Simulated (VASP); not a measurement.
# Electron bands of ZrSe₂

ZrSe₂ (space group P3̄m1, No. 164); a = 3.766 Å and c = 6.150 Å. The bands below were calculated in VASP with the TB-mBJ functional (a plane-wave cutoff of 350 eV and 6 × 6 × 4 k-points). Dots are the computed points. Zero is the top of the valence band.

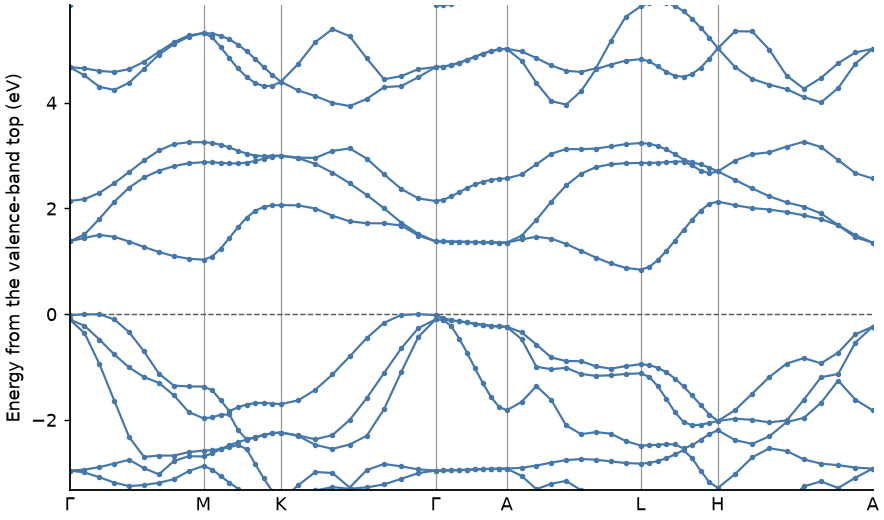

Along this path the valence-band top lies between Γ and K (about 11 % of the way from Γ) and the conduction-band bottom at L. The gap between them is 0.84 eV and indirect; the smallest vertical gap is 1.39 eV, at Γ. Another maximum, between Γ and M (about 22 % of the way from Γ), lies only 2 meV lower. The run leaves out spin–orbit coupling, which splits some of these bands by up to a few tenths of an eV.

| point | highest filled (eV) | lowest empty (eV) | difference (eV) |
| --- | --- | --- | --- |
| Γ | −0.02 | 1.38 | 1.39 |
| M | −1.37 | 1.03 | 2.40 |
| K | −1.70 | 2.06 | 3.77 |
| A | −0.24 | 1.35 | 1.59 |
| L | −0.95 | 0.84 | 1.79 |
| H | −2.02 | 2.13 | 4.15 |

Measured cost: 67 s on 4 MPI ranks of AMD EPYC 7R43 (Zen 3), shared host (VASP, SCF and bands, TB-mBJ, ZrSe2, 3 atoms, k-mesh 6×6×4, cutoff 350 eV).
